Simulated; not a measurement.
# Li_i (8-fold void) (+1) in a 104-atom cell of Li9S3N (Pm-3m)

Aim: the structure, spin and electronic states of Li_i (8-fold void) in Li9S3N (Pm-3m) with charge +1. The model is a cell of 104 host atoms with 1 Li put in.

Method: plane-wave PAW DFT, PBEsol; relaxation and single points of a defect supercell at fixed charge in a uniform background.

### 1. Set-up

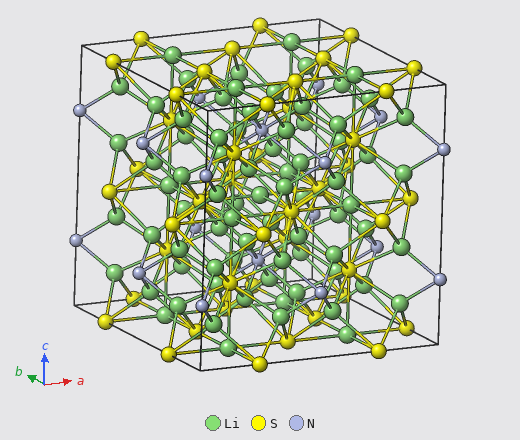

The starting structure, seen slightly off an axis (lithium green, sulfur yellow, nitrogen light blue). Some periodic images of atoms are drawn too.

The cell holds 105 atoms: 73 Li, 24 S and 8 N. Cell: a = 10.909 Å, b = 10.909 Å, c = 10.909 Å, α = 90.0°, β = 90.0°, γ = 90.0°. It derives from Li9S3N (space group Pm-3m). Nearest the centre at fractional (0.000, 0.000, 0.250): Li105 at 0.00 Å, Li9 at 2.28 Å, Li53 at 2.28 Å, Li34 at 2.28 Å, Li81 at 2.28 Å, Li57 at 2.28 Å, Li30 at 2.28 Å, Li2 at 2.28 Å. The cell carries charge +1.

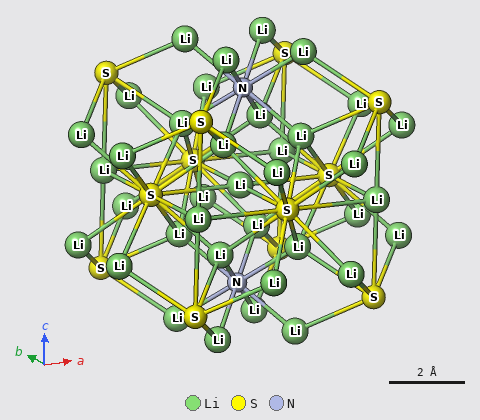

The atoms within 5 Å of the centre.

Known beforehand: the electronic dielectric constant, 4.54, and the static one, 11.18, from a response run on this crystal (DFPT, PBEsol) at that run's own cell.

The cell's shortest repeat is 10.9 Å.

### 2. Geometry, PBEsol

Each atom starts 0.05 Å or so off its site in a random direction: a symmetric start keeps its symmetry, and would miss off-centre moves and Jahn–Teller distortions. Forces are taken at one point at (¼, ¼, ¼). The cell holds 1 electron fewer than the neutral one, with a uniform background that keeps it neutral on the whole.

qp1.relax/input.yaml reads:

```yaml
crystal:
  lattice:
    - [5.45472802, 0.0, 0.0]
    - [0.0, 5.45472802, 0.0]
    - [0.0, 0.0, 5.45472802]
  atoms:
    - { symbol: Li, position: [0.78303726, 0.21696274, 0.78303726] }
    - { symbol: Li, position: [0.21696274, 0.21696274, 0.21696274] }
    - { symbol: Li, position: [0.78303726, 0.78303726, 0.78303726] }
    - { symbol: Li, position: [0.21696274, 0.78303726, 0.21696274] }
    - { symbol: Li, position: [0.78303726, 0.21696274, 0.21696274] }
    - { symbol: Li, position: [0.78303726, 0.78303726, 0.21696274] }
    - { symbol: Li, position: [0.5, 0.5, 0.5] }
    - { symbol: Li, position: [0.21696274, 0.78303726, 0.78303726] }
    - { symbol: Li, position: [0.21696274, 0.21696274, 0.78303726] }
    - { symbol: S, position: [0.5, 0.5, 0.0] }
    - { symbol: S, position: [0.0, 0.5, 0.5] }
    - { symbol: S, position: [0.5, 0.0, 0.5] }
    - { symbol: "N", position: [0.0, 0.0, 0.0] }
  supercell: [2, 2, 2]
  defects: [{ interstitial: { symbol: Li, position: [0.0, 0.0, 0.25] } }]
total_charge: 1
basis:
  ecutwfc: 420
  xc_grid: 2
hamiltonian:
  xc: pbesol
kpoints:
  mp_grid: { grid: [1, 1, 1], shift: [0.25, 0.25, 0.25] }
scf:
  occupations: { method: fixed }
  max_iter: 60
output:
  forces: true
  charged_corrections: { epsilon: 4.54, static_epsilon: 11.18 }
relax:
  f_tol: 0.02
  max_steps: 80
  random_displacement: { amplitude: 0.05, seed: 3867 }
checkpoint:
  write: "../qp1.relax.run"
  compress: false
  write_wavefunctions: true
  write_every: 100000
```

Launch:

```sh
$ dft run input.yaml --threads 4 --pin off --max-ram 7536MiB --backend cpu --events-out ev --progress --plain --runs-dir out
```

Numbers of over 12 decimals in the logs are rounded to 6 here.

Log:

```text
[... repeated set-up lines and file paths are left out, and long positions are rounded to six places ...]
Engine: dft, aarch64-unknown-linux-gnu
Pseudopotentials: kind: paw
Pseudopotential: Li, paw, valence charge 3, recommended cutoff 420 eV (normal), Li.paw
Pseudopotential: S, paw, valence charge 6, recommended cutoff 420 eV (normal), S.paw
Pseudopotential: N, paw, valence charge 5, recommended cutoff 420 eV (normal), N.paw
Functional definition: PBEsol
  exchange = pbesol_x
  correlation = pbesol_c
Crystal: 105 atoms, lattice volume = 1298.402 Å³
Basis set: ecut = 420 eV, 25413 PW (Γ), exchange–correlation on 150×150×150 points (8 copies of the dense FFT grid, shifted against one another)
Bands: 306, of which v1, the nominal top of the filled ones, is band 201 counted from 1 (200 counted from 0)
Symmetry: 1 space group operations
k-points: 1
Non-local potential: Li, projectors of the file, l = 0: 3, l = 1: 2, l = 2: 1
Non-local potential: S, projectors of the file, l = 0: 2, l = 1: 2, l = 2: 2
Non-local potential: N, projectors of the file, l = 0: 2, l = 1: 2, l = 2: 1
PAW form: soft (Blöchl's): semilocal exchange-correlation on the pseudo side does not see the compensation charge
PAW frozen core: S, regenerated for the run's functional, and the local potential with it (the file was generated under x = pbe(κ = 0.804, μ = 0.219515), c = pbe(β = 0.066725))
PAW frozen core: N, regenerated for the run's functional, and the local potential with it (the file was generated under x = pbe(κ = 0.804, μ = 0.219515), c = pbe(β = 0.066725))
PAW one-centre angular grid: Li, 110 points (default); XC on 64 Gauss nodes
PAW one-centre angular grid: S, 110 points (default); XC on 64 Gauss nodes
PAW one-centre angular grid: N, 110 points (default); XC on 64 Gauss nodes
Initial density: superposition of atomic densities (neutral atoms scaled as one to the charged cell's electrons: chi_scale 0, normalization atom), corrected by the library's trained network
Initial wavefunctions: pseudopotential atomic-orbital guess
Functional: x = pbesol(κ = 0.804, μ = 0.123457), c = pbesol(β = 0.046)
SCF iter   1: F=—  HF=-39198.730862 eV  |F-HF|=—  |Δ(HF+E_count)|=         —  Δρ=3.97e-3  dr2=3.39e-1  ethr=1.77e-3  ⟨swp⟩=5.0  Hψ=920  notcnv=0  defer=102
preconditioner: auto → Resta (q_TF=auto, 2.244 Å⁻¹)  ε∞=3.3  [insulator: Δε(μ)=2.758 eV  Ē_g=10.805 eV  n_scr=250 (ndim 8)  ℏωp=16.5 eV  f_vac=0.000  ε∞_Penn≈3.3]
SCF iter   2: F=—  HF=-39198.590993 eV  |F-HF|=—  |Δ(HF+E_count)|=   1.40e-1  Δρ=1.63e-3  dr2=4.96e-2  ethr=8.43e-5  ⟨swp⟩=2.0  Hψ=443  notcnv=0  defer=103
SCF iter   3: F=—  HF=-39198.576097 eV  |F-HF|=—  |Δ(HF+E_count)|=   1.49e-2  Δρ=9.36e-4  dr2=1.67e-2  ethr=1.23e-5  ⟨swp⟩=2.0  Hψ=316  notcnv=0  defer=103
SCF iter   4: F=—  HF=-39198.572228 eV  |F-HF|=—  |Δ(HF+E_count)|=   3.87e-3  Δρ=2.90e-4  dr2=1.43e-3  ethr=4.16e-6  ⟨swp⟩=2.0  Hψ=315  notcnv=0  defer=103
SCF iter   5: F=—  HF=-39198.570892 eV  |F-HF|=—  |Δ(HF+E_count)|=   1.34e-3  Δρ=8.99e-5  dr2=1.48e-4  ethr=3.56e-7  ⟨swp⟩=2.0  Hψ=407  notcnv=0  defer=103
SCF iter   6: F=—  HF=-39198.570875 eV  |F-HF|=—  |Δ(HF+E_count)|=   1.68e-5  Δρ=6.00e-5  dr2=5.76e-5  ethr=3.69e-8  ⟨swp⟩=2.0  Hψ=317  notcnv=0  defer=103
SCF iter   7: F=-39198.570865 eV  HF=-39198.570865 eV  |F-HF|=1.26e-7  |Δ(HF+E_count)|=   1.04e-5  Δρ=1.00e-5  dr2=1.45e-6  ethr=2.49e-9  ⟨swp⟩=2.0  Hψ=741  notcnv=0
SCF 1 converged in 7 iterations: F = -39198.570865 eV  dr2 = 1.45e-6
  greatest PAW one-centre occupation: 1.000 electrons in one spin orbital (limit 2), on the Li atom at site 33 (counted from 0), in its partial waves of l = 0
relax step   1: F+E_penalty+E_count = -39198.57086498 eV  Δ(F+E_penalty+E_count) = +0.000e0 eV  max|allowed force component| = 1.195e0 eV/Å  Δτ_max = 0.0000 Å  (7 SCF iters, dr2 threshold 1.00e-5 eV, accepted)
[... the SCF cycles and remarks between the steps are left out from here to the last step ...]
relax step   2: F+E_penalty+E_count = -39199.83614953 eV  Δ(F+E_penalty+E_count) = -1.265e0 eV  max|allowed force component| = 2.949e-1 eV/Å  Δτ_max = 0.1504 Å  (6 SCF iters, dr2 threshold 8.92e-5 eV, accepted)
relax step   3: F+E_penalty+E_count = -39200.00124209 eV  Δ(F+E_penalty+E_count) = -1.651e-1 eV  max|allowed force component| = 3.949e-2 eV/Å  Δτ_max = 0.0732 Å  (7 SCF iters, dr2 threshold 5.44e-6 eV, accepted)
SCF iter   1: F=—  HF=-39200.004667 eV  |F-HF|=—  |Δ(HF+E_count)|=         —  Δρ=4.79e-4  dr2=3.56e-3  ethr=1.57e-5  ⟨swp⟩=5.0  Hψ=487  notcnv=0  defer=103
SCF iter   2: F=—  HF=-39200.004237 eV  |F-HF|=—  |Δ(HF+E_count)|=   4.30e-4  Δρ=2.48e-4  dr2=7.48e-4  ethr=8.85e-7  ⟨swp⟩=2.0  Hψ=408  notcnv=0  defer=102
SCF iter   3: F=—  HF=-39200.004229 eV  |F-HF|=—  |Δ(HF+E_count)|=   7.74e-6  Δρ=1.39e-4  dr2=3.05e-4  ethr=1.86e-7  ⟨swp⟩=2.0  Hψ=311  notcnv=0  defer=99
SCF iter   4: F=—  HF=-39200.004184 eV  |F-HF|=—  |Δ(HF+E_count)|=   4.48e-5  Δρ=2.83e-5  dr2=1.26e-5  ethr=7.59e-8  ⟨swp⟩=2.0  Hψ=311  notcnv=0  defer=99
SCF iter   5: F=—  HF=-39200.003673 eV  |F-HF|=—  |Δ(HF+E_count)|=   5.12e-4  Δρ=7.23e-6  dr2=5.81e-7  ethr=3.13e-9  ⟨swp⟩=2.0  Hψ=408  notcnv=0  defer=99
SCF iter   6: F=-39200.003673 eV  HF=-39200.003673 eV  |F-HF|=6.71e-8  |Δ(HF+E_count)|=   3.25e-7  Δρ=2.48e-6  dr2=9.73e-8  ethr=2.49e-11  ⟨swp⟩=3.0  Hψ=712  notcnv=0
SCF 4 converged in 6 iterations: F = -39200.003673 eV  dr2 = 9.73e-8
relax step   4: F+E_penalty+E_count = -39200.00367285 eV  Δ(F+E_penalty+E_count) = -2.431e-3 eV  max|allowed force component| = 5.978e-3 eV/Å  Δτ_max = 0.0185 Å  (6 SCF iters, accepted)
NSCF: frozen V_eff on 1 k-points
the band table was solved once a step of the walk had ended and its energy, with any forces and stress, was formed, with the checks that follow a solve (1490 applications of the Hamiltonian). They found nothing against the state; [...]
SCF converged after 6 iterations
Free energy (F): -39200.003673 eV
Harris-Foulkes:  -39200.003673 eV  (|F-HF|=6.71e-8)
Internal energy: -39200.003673 eV  (E = F + TS)
E sigma→0 (E₀):  -39200.003673 eV
Fermi energy:    3.678881 eV
--- Per-component energies (eV) ---
  E_band       = -6006.544110
  E_kinetic    = 5268.336505
  E_local      = -12774.445805  (includes V_loc(G=0)·N_el)
  E_nonlocal   = -1369.028931
  E_hartree    = 3882.898590
  E_xc         = -3604.949780
  E_vxc        = -3773.495616  (∫ρ·V_xc dr)
  E_paw        = -16430.051888  (= ΣΔE_a)
  E_vpaw       = -1123.699095  (= ΣTr[D̂ρ^β])
  E_aug_tail   = 0.002000  (compensation charges beyond the density's cutoff)
  E_ewald      = -14174.475938
  E_core_change = 1.711574  (= ΣΔE_core)
  E_smearing   = -0.000000  (= −TS)
  E_closure    = -0.000000  (closes the sum)
  E_deformation_potential = 14.169764  (in the stress; not in F)
  Σ components = -39200.003673   (vs F -39200.003673, Δ=0.00e0)
--- Forces (eV/Å), atoms counted from 1 ---
  atom   1  Li     0.00014228     0.00005024    -0.00328300
  atom   2  Li     0.00080048     0.00117147    -0.00288237
  [... 6 atoms left out ...]
  atom   9  Li     0.00018046     0.00123059     0.00559609
  [... 20 atoms left out ...]
  atom  30  Li     0.00073693    -0.00128737     0.00335293
  [... 3 atoms left out ...]
  atom  34  Li     0.00061258    -0.00019310    -0.00517482
  [... 2 atoms left out ...]
  atom  37  S     -0.00077154     0.00155069     0.00007279
  [... 15 atoms left out ...]
  atom  53  Li    -0.00052826     0.00041790    -0.00535465
  [... 3 atoms left out ...]
  atom  57  Li    -0.00146589     0.00028924     0.00262077
  [... 23 atoms left out ...]
  atom  81  Li     0.00014732    -0.00119138     0.00544619
  [... 2 atoms left out ...]
  atom  84  Li     0.00135084    -0.00009408    -0.00396774
  [... 20 atoms left out ...]
  atom 105  Li    -0.00049588     0.00037810    -0.00034948
  max |Σ_I F_I| component: 6.03e-6 eV/Å
--- Charged-cell corrections in eV (Makov–Payne, q = +1.000 e, ε = 11.180) ---
  F (periodic)     = -39200.003673  (uncorrected; the corrections below are reported, never added to it)
  E_corr1          = +0.167487  (monopole, q²α_M/2εL)
  F Makov-Payne    = -39199.836186  (F + E_corr1; no measured alignment; for a localised charge, not one spread in a band: unchecked)
  no potential alignment in this run, which stands beside a crystal: run the host's input off dft write-host-input, and read the two finished runs by dft place-levels (neither reads a slab, a wire or a sheet, whose cell leaves a vacuum)
--- Band table (eV) ---
  k-point 0: bands = ["-41.4830", "-41.4829", "-41.4820", "-41.4818", [... 298 left out ...] "11.8295", "11.8699", "11.8862", "11.9010"]
--- Relaxed structure (4 steps of the walk, 4 accepted, 0 SCFs on fresh bases) ---
  F+E_penalty+E_count = -39200.00367285 eV   max|allowed force component| = 5.978e-3 eV/Å
  atoms:
    - { symbol: Li, position: [0.391425, 0.108986, 0.391866] }
    - { symbol: Li, position: [0.113948, 0.113832, 0.096634] }
    [... 6 atoms left out ...]
    - { symbol: Li, position: [0.114031, 0.113876, 0.402772] }
    [... 20 atoms left out ...]
    - { symbol: Li, position: [0.113534, 0.885187, 0.096519] }
    [... 3 atoms left out ...]
    - { symbol: Li, position: [0.114123, 0.885717, 0.403015] }
    [... 2 atoms left out ...]
    - { symbol: S, position: [-0.000310, 0.758356, 0.249763] }
    [... 15 atoms left out ...]
    - { symbol: Li, position: [0.885862, 0.114214, 0.403015] }
    [... 3 atoms left out ...]
    - { symbol: Li, position: [0.885315, 0.113625, 0.096556] }
    [... 23 atoms left out ...]
    - { symbol: Li, position: [0.885407, 0.885529, 0.402762] }
    [... 2 atoms left out ...]
    - { symbol: Li, position: [0.885361, 0.885493, 0.096724] }
    [... 20 atoms left out ...]
    - { symbol: Li, position: [-0.000258, -0.000331, 0.249817] }
```

Run time: 88 s. Hardware: 4 threads of Arm Neoverse V1, shared host; peak memory 2.3 GiB.

Relaxation path:

| step | energy less that of the first step (eV) | largest force component (eV/Å) |
| --- | --- | --- |
| 1 | 0.0000 | 1.1946 |
| 2 | -1.2653 | 0.2949 |
| 3 | -1.4304 | 0.0395 |
| 4 | -1.4328 | 0.0060 |

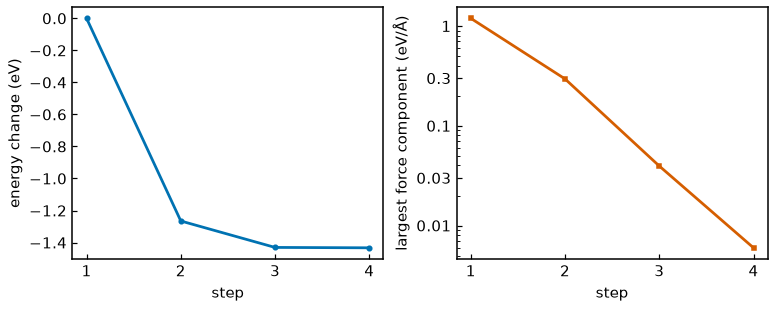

Energy and largest force along the relaxation.

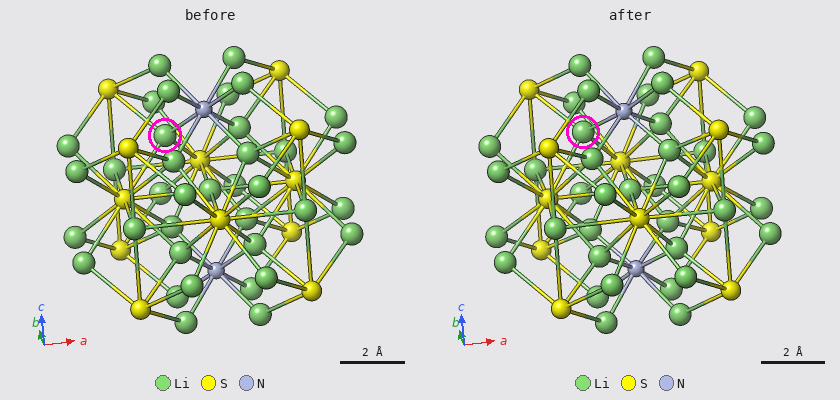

Before and after: the atoms that start within 5 Å of the centre. Li53, which moves most, is ringed if it is among them.

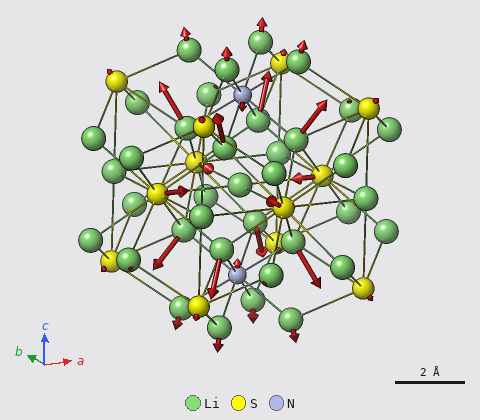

Displacements in the relaxation from the typed sites near the centre, exaggerated, the mean shift taken out; the longest in the cell stands for 0.16 Å.

The atoms that moved most (Å, from the sites as typed, ahead of the random displacement, the mean shift of all atoms taken out):

| atom | dx | dy | dz | length |
| --- | --- | --- | --- | --- |
| Li53 | -0.059 | 0.066 | 0.128 | 0.156 |
| Li34 | 0.065 | -0.060 | 0.128 | 0.155 |
| Li30 | 0.058 | -0.066 | -0.128 | 0.155 |
| Li57 | -0.065 | 0.060 | -0.127 | 0.155 |
| Li84 | -0.064 | -0.062 | -0.126 | 0.154 |
| Li2 | 0.063 | 0.062 | -0.127 | 0.154 |
| Li9 | 0.064 | 0.062 | 0.125 | 0.154 |
| Li81 | -0.064 | -0.062 | 0.125 | 0.154 |

The largest force component ends at 0.0060 eV/Å, within the tolerance of 0.02 eV/Å. The energy fell by 1.43 eV, counted from the randomly displaced start.

Neighbours of Li105 at the end:

| atom | distance (Å) |
| --- | --- |
| Li81 | 2.427 |
| Li9 | 2.427 |
| Li34 | 2.428 |
| Li2 | 2.428 |
| Li30 | 2.429 |
| Li84 | 2.429 |
| Li53 | 2.429 |
| Li57 | 2.429 |

(Part 1 of 2 ends here.)

[Logs are printed without paths, hosts, clocks, repeated set-up lines and the standing remarks that a program may print on its own settings, such as how far it seeks lower states.]

[Hosts, paths, dates, database ids (printed as entryN), source tags and the programs' standing remarks are cut or masked in the printed files.]

[A defect's name tells the site on which it was built; relaxed atoms can leave that site.]

[For some hosts the program warned that the k-mesh of the response run may be too coarse for force constants and the static dielectric constant; such warnings are not shown here.]
